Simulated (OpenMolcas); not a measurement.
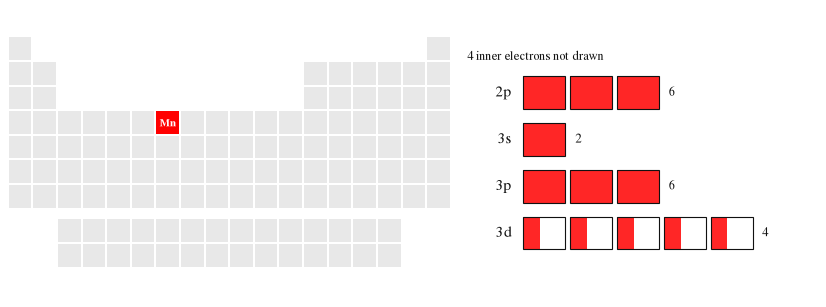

Left, the place of manganese in the periodic table; right, the outer shells of the leading configuration of the lowest level: a box for each of the 2l + 1 orbitals, shaded by the share of the shell that is filled, with the electron count at the right.

Run report: Mn³⁺, multiconfigurational calculation (part 1 of 2)

System: Mn³⁺, among 6 point charges of −1.5 e at 2.02 Å, trigonal prism (D3h), axial distortion 1.02, whose field is part of the energies.
Method: state-averaged CASSCF, active space 4 electrons in the shell 3d, basis ANO-RCC-VDZP, DKH2 scalar Hamiltonian, spin-orbit coupling by RASSI with atomic mean-field integrals (OpenMolcas).

### Input file
```
&GATEWAY
Coord
1

Mn 0.0 0.0 0.0
Basis=ANO-RCC-VDZP
Group=NoSym
NoMove
AngMom=0.0 0.0 0.0
AMFI
XField
6 Angstrom 0
1.549266 0.000000 1.296215 -1.500000
-0.774633 1.341704 1.296215 -1.500000
-0.774633 -1.341704 1.296215 -1.500000
1.549266 0.000000 -1.296215 -1.500000
-0.774633 1.341704 -1.296215 -1.500000
-0.774633 -1.341704 -1.296215 -1.500000
&SEWARD
&RASSCF
FileOrb=start.orb
Symmetry=1
Spin=5
nActEl=4 0 0
Inactive=9
Ras2=5
CIRoot=5 5 1
SDav=5
CIMx=300
Iter=120 100
PrWF=0.3
OrbListing=Nothing
MaxOrb=0
>>> COPY $Project.JobIph JOB001
&RASSCF
FileOrb=start.orb
Symmetry=1
Spin=3
nActEl=4 0 0
Inactive=9
Ras2=5
CIRoot=45 45 1
SDav=45
CIMx=300
Iter=120 100
PrWF=0.3
OrbListing=Nothing
MaxOrb=0
>>> COPY $Project.JobIph JOB002
&RASSCF
FileOrb=start.orb
Symmetry=1
Spin=1
nActEl=4 0 0
Inactive=9
Ras2=5
CIRoot=50 50 1
SDav=50
CIMx=300
Iter=120 100
PrWF=0.3
OrbListing=Nothing
MaxOrb=0
>>> COPY $Project.JobIph JOB003
&RASSI
NrOfJobIphs=3 5 45 50
1 2 3 4 5
1 2 3 4 5 6 7 8 9 10 11 12 13 14 15 16 17 18 19 20 21 22 23 24 25 26 27
28 29 30 31 32 33 34 35 36 37 38 39 40 41 42 43 44 45
1 2 3 4 5 6 7 8 9 10 11 12 13 14 15 16 17 18 19 20 21 22 23 24 25 26 27
28 29 30 31 32 33 34 35 36 37 38 39 40 41 42 43 44 45 46 47 48 49 50
IphNames
JOB001
JOB002
JOB003
EJob
SpinOrbit
DIPRint=1.0
SOCoupling=1000.0
Subsets=2
Property=9
'ANGMOM' 1 'ANGMOM' 2 'ANGMOM' 3 'MLTPL  1' 1 'MLTPL  1' 2 'MLTPL  1' 3
'AMFI' 1 'AMFI' 2 'AMFI' 3
SOProperty=3
'ANGMOM' 1 'ANGMOM' 2 'ANGMOM' 3
```

The file start.orb holds starting orbitals from an earlier step. A driver script formed the levels outside the program, from RASSI's spin-orbit matrix and the active-space energies, averaged over the components of each term or state.

Hardware: 1 CPU thread, shared host.

Command:
```bash
OMP_NUM_THREADS=1 MOLCAS_MEM=1689 MOLCAS_PROJECT=a pymolcas a.inp > a.log  # once for each step of the input, in one work folder
```

### Output (extracts)
```
--- SEWARD ---
Basis set label: MN.ANO-RCC...5S4P2D1F.

      Electronic valence basis set:
      ------------------
      Associated Effective Charge  25.000000 au
      Associated Actual Charge     25.000000 au
      Nuclear Model: Point charge

      Shell  nPrim  nBasis  Cartesian Spherical Contaminant
         s      21       5        X
         p      15       4        X
         d      10       2                 X
         f       6       1                 X
                  Relativistic Douglas-Kroll-Hess integrals:
                    - DKH order of Hamiltonian: 2
                    - DKH order of Properties : 0
                  Atomic mean-field integrals
--- RASSCF ---
Wave function specifications:
      -----------------------------

      Number of closed shell electrons          18
      Number of electrons in active shells       4
      Max number of holes in RAS1 space          0
      Max nr of electrons in RAS3 space          0
      Number of inactive orbitals                9
      Number of active orbitals                  5
      Number of secondary orbitals              20
      Spin quantum number                      2.0
      State symmetry                             1
Orbital specifications:
      -----------------------

      Symmetry species                           1
                                                 a
      Frozen orbitals                            0
      Inactive orbitals                          9
      Active orbitals                            5
      RAS1 orbitals                              0
      RAS2 orbitals                              5
      RAS3 orbitals                              0
      Secondary orbitals                        20
      Deleted orbitals                           0
      Number of basis functions                 34
      Number of CSFs                             5
      Number of root(s) required                 5
      Iter CI   SX   CI       RASSCF       Energy    max ROT     max BLB   max BLB  Level Ln srch  Step   QN
          iter iter root      energy       change     param      element    value   shift minimum  type update
 Nr of preliminary CI iterations:   1
      Total energies have been shifted. Add                -1000.00 au
        1   1    7    0  -162.29812216    0.00E+00   1.79E-01*   9  22 1 -3.41E-01*  0.00   0.00    SX    NO
        2   1    7    0  -162.45093228   -1.53E-01* -6.16E-02    7  20 1  2.32E-01*  0.25   0.00    SX    NO
        3   1    7    0  -162.47358681   -2.27E-02* -3.13E-02    9  22 1 -7.59E-02*  0.11   0.00    SX    NO
        4   1    7    0  -162.47712800   -3.54E-03* -1.55E-02    7  20 1  4.16E-02*  0.17   0.00    SX    NO
        5   1    6    0  -162.47810797   -9.80E-04* -5.05E-03    9  22 1 -2.01E-02*  0.14   0.67    QN   YES
        6   1    5    0  -162.47841927   -3.11E-04* -3.48E-04    9  22 1 -3.49E-04*  0.15   1.01    QN   YES
        7   1    4    0  -162.47841938   -1.08E-07* -1.39E-04   12  16 1 -7.48E-05   0.15   0.76    QN   YES
        8   1    4    0  -162.47841940   -1.94E-08*  5.56E-06    7  20 1  1.29E-05   0.15   0.97    QN   YES
        9   1    3    0  -162.47841940   -2.68E-10   1.75E-06    7  14 1  4.18E-06   0.15   1.13    QN   YES
      Convergence after  9 iterations
       10   1    3    0  -162.47841940   -1.64E-11   1.75E-06    8  10 1 -5.47E-07   0.15   1.13    QN   YES
      Natural orbitals and occupation numbers for root  1
      sym 1:   1.000000   0.000000   1.000000   1.000000   1.000000
      Natural orbitals and occupation numbers for root  2
      sym 1:   1.000000   1.000000   1.000000   0.000000   1.000000
      Natural orbitals and occupation numbers for root  3
      sym 1:   1.000000   1.000000   0.000000   1.000000   1.000000
::    RASSCF root number  1 Total energy:  -1162.48551356
::    RASSCF root number  2 Total energy:  -1162.48551356
::    RASSCF root number  3 Total energy:  -1162.48015582
::    RASSCF root number  4 Total energy:  -1162.47045703
::    RASSCF root number  5 Total energy:  -1162.47045703
--- RASSCF ---
Wave function specifications:
      -----------------------------

      Number of closed shell electrons          18
      Number of electrons in active shells       4
      Max number of holes in RAS1 space          0
      Max nr of electrons in RAS3 space          0
      Number of inactive orbitals                9
      Number of active orbitals                  5
      Number of secondary orbitals              20
      Spin quantum number                      1.0
      State symmetry                             1
Orbital specifications:
      -----------------------

      Symmetry species                           1
                                                 a
      Frozen orbitals                            0
      Inactive orbitals                          9
      Active orbitals                            5
      RAS1 orbitals                              0
      RAS2 orbitals                              5
      RAS3 orbitals                              0
      Secondary orbitals                        20
      Deleted orbitals                           0
      Number of basis functions                 34
      Number of CSFs                            45
      Number of root(s) required                45
      Iter CI   SX   CI       RASSCF       Energy    max ROT     max BLB   max BLB  Level Ln srch  Step   QN
          iter iter root      energy       change     param      element    value   shift minimum  type update
 Nr of preliminary CI iterations:   1
      Total energies have been shifted. Add                -1000.00 au
        1   1    7    0  -162.31442811    0.00E+00  -1.69E-02   10  23 1 -1.78E-02*  0.15   0.00    SX    NO
        2   1    6    0  -162.31551040   -1.08E-03*  4.99E-03    9  22 1 -1.97E-02*  0.12   0.00    SX    NO
        3   1    6    0  -162.31565250   -1.42E-04*  3.24E-03    7  20 1  7.07E-03*  0.13   0.00    SX    NO
        4   1    6    0  -162.31568758   -3.51E-05*  1.57E-03    7  20 1 -4.18E-03*  0.13   0.00    SX    NO
        5   1    5    0  -162.31569682   -9.24E-06* -5.48E-04    7  20 1  2.09E-03*  0.13   0.66    QN   YES
        6   1    4    0  -162.31570027   -3.45E-06* -5.00E-06   10  23 1 -5.96E-06   0.13   1.00    QN   YES
        7   1    3    0  -162.31570027   -1.89E-10   1.87E-06    9  22 1 -2.19E-06   0.13   1.03    QN   YES
      Convergence after  7 iterations
        8   1    3    0  -162.31570027   -9.78E-12   1.87E-06   12  16 1 -1.96E-07   0.13   1.03    QN   YES
      Natural orbitals and occupation numbers for root  1
      sym 1:   1.001006   0.500000   1.000002   0.500001   0.998992
      Natural orbitals and occupation numbers for root  2
      sym 1:   0.998992   0.500001   1.000002   0.500000   1.001006
      Natural orbitals and occupation numbers for root  3
      sym 1:   0.932422   0.200519   1.734118   0.200519   0.932422
::    RASSCF root number  1 Total energy:  -1162.38007552
::    RASSCF root number  2 Total energy:  -1162.38007552
::    RASSCF root number  3 Total energy:  -1162.37839232
::    RASSCF root number  4 Total energy:  -1162.37461398
::    RASSCF root number  5 Total energy:  -1162.37461398
::    RASSCF root number  6 Total energy:  -1162.37315990
::    RASSCF root number  7 Total energy:  -1162.37315990
::    RASSCF root number  8 Total energy:  -1162.37275582
::    RASSCF root number  9 Total energy:  -1162.37275270
::    RASSCF root number 10 Total energy:  -1162.37093940
::    RASSCF root number 11 Total energy:  -1162.37093940
::    RASSCF root number 12 Total energy:  -1162.36547143
::    RASSCF root number 13 Total energy:  -1162.36547143
::    RASSCF root number 14 Total energy:  -1162.35751179
::    RASSCF root number 15 Total energy:  -1162.35742629
::    RASSCF root number 16 Total energy:  -1162.35742629
::    RASSCF root number 17 Total energy:  -1162.35709216
::    RASSCF root number 18 Total energy:  -1162.35709215
::    RASSCF root number 19 Total energy:  -1162.35615582
::    RASSCF root number 20 Total energy:  -1162.35502835
::    RASSCF root number 21 Total energy:  -1162.35497137
::    RASSCF root number 22 Total energy:  -1162.34549486
::    RASSCF root number 23 Total energy:  -1162.34545478
::    RASSCF root number 24 Total energy:  -1162.34353339
::    RASSCF root number 25 Total energy:  -1162.34353339
::    RASSCF root number 26 Total energy:  -1162.34232052
::    RASSCF root number 27 Total energy:  -1162.33869308
::    RASSCF root number 28 Total energy:  -1162.33869307
::    RASSCF root number 29 Total energy:  -1162.33853241
::    RASSCF root number 30 Total energy:  -1162.33853241
--- RASSCF ---
Wave function specifications:
      -----------------------------

      Number of closed shell electrons          18
      Number of electrons in active shells       4
      Max number of holes in RAS1 space          0
      Max nr of electrons in RAS3 space          0
      Number of inactive orbitals                9
      Number of active orbitals                  5
      Number of secondary orbitals              20
      Spin quantum number                      0.0
      State symmetry                             1
Orbital specifications:
      -----------------------

      Symmetry species                           1
                                                 a
      Frozen orbitals                            0
      Inactive orbitals                          9
      Active orbitals                            5
      RAS1 orbitals                              0
      RAS2 orbitals                              5
      RAS3 orbitals                              0
      Secondary orbitals                        20
      Deleted orbitals                           0
      Number of basis functions                 34
      Number of CSFs                            50
      Number of root(s) required                50
      Iter CI   SX   CI       RASSCF       Energy    max ROT     max BLB   max BLB  Level Ln srch  Step   QN
          iter iter root      energy       change     param      element    value   shift minimum  type update
 Nr of preliminary CI iterations:   1
      Total energies have been shifted. Add                -1000.00 au
        1   1    6    0  -162.23497927    0.00E+00  -7.65E-03   13  26 1 -8.78E-03*  0.13   0.00    SX    NO
        2   1    6    0  -162.23524932   -2.70E-04* -2.21E-03    9  22 1 -1.01E-02*  0.12   0.00    SX    NO
        3   1    6    0  -162.23528678   -3.75E-05* -1.46E-03    8  21 1  3.74E-03*  0.12   0.00    SX    NO
        4   1    5    0  -162.23529635   -9.57E-06*  7.22E-04    8  21 1 -2.23E-03*  0.12   0.00    SX    NO
        5   1    5    0  -162.23529898   -2.63E-06*  2.55E-04    8  21 1  1.14E-03*  0.12   0.65    QN   YES
        6   1    3    0  -162.23530000   -1.02E-06* -1.47E-06    9  19 1  3.22E-06   0.12   1.00    QN   YES
        7   1    2    0  -162.23530000   -3.16E-11   3.26E-07    9  22 1 -9.51E-07   0.12   1.17    QN   YES
      Convergence after  7 iterations
        8   1    2    0  -162.23530000   -2.05E-12   3.26E-07    8  21 1  4.72E-08   0.12   1.17    QN   YES
      Natural orbitals and occupation numbers for root  1
      sym 1:   1.774958   0.114003   0.998065   0.114911   0.998063
      Natural orbitals and occupation numbers for root  2
      sym 1:   1.774958   0.114911   0.998064   0.114003   0.998064
      Natural orbitals and occupation numbers for root  3
      sym 1:   0.998767   0.500001   1.001233   0.500001   0.999999
::    RASSCF root number  1 Total energy:  -1162.32993437
::    RASSCF root number  2 Total energy:  -1162.32993437
::    RASSCF root number  3 Total energy:  -1162.32668774
::    RASSCF root number  4 Total energy:  -1162.32668774
::    RASSCF root number  5 Total energy:  -1162.32335983
::    RASSCF root number  6 Total energy:  -1162.32330781
::    RASSCF root number  7 Total energy:  -1162.32129957
::    RASSCF root number  8 Total energy:  -1162.32051767
::    RASSCF root number  9 Total energy:  -1162.32051752
::    RASSCF root number 10 Total energy:  -1162.31728290
::    RASSCF root number 11 Total energy:  -1162.31728289
::    RASSCF root number 12 Total energy:  -1162.31641782
::    RASSCF root number 13 Total energy:  -1162.31641782
::    RASSCF root number 14 Total energy:  -1162.31269628
::    RASSCF root number 15 Total energy:  -1162.31269627
::    RASSCF root number 16 Total energy:  -1162.31087157
::    RASSCF root number 17 Total energy:  -1162.30761932
::    RASSCF root number 18 Total energy:  -1162.30761932
::    RASSCF root number 19 Total energy:  -1162.30757750
::    RASSCF root number 20 Total energy:  -1162.30757750
::    RASSCF root number 21 Total energy:  -1162.30210480
::    RASSCF root number 22 Total energy:  -1162.30205878
::    RASSCF root number 23 Total energy:  -1162.28359617
::    RASSCF root number 24 Total energy:  -1162.27557398
::    RASSCF root number 25 Total energy:  -1162.27557398
::    RASSCF root number 26 Total energy:  -1162.27124775
::    RASSCF root number 27 Total energy:  -1162.27124775
::    RASSCF root number 28 Total energy:  -1162.25633713
::    RASSCF root number 29 Total energy:  -1162.24433723
::    RASSCF root number 30 Total energy:  -1162.24430882
```

(Continued in part 2.) Outcome of the run: converged.

Time and hardware: the OpenMolcas run behind this took 66 s (wall time) on one thread (processor not recorded).
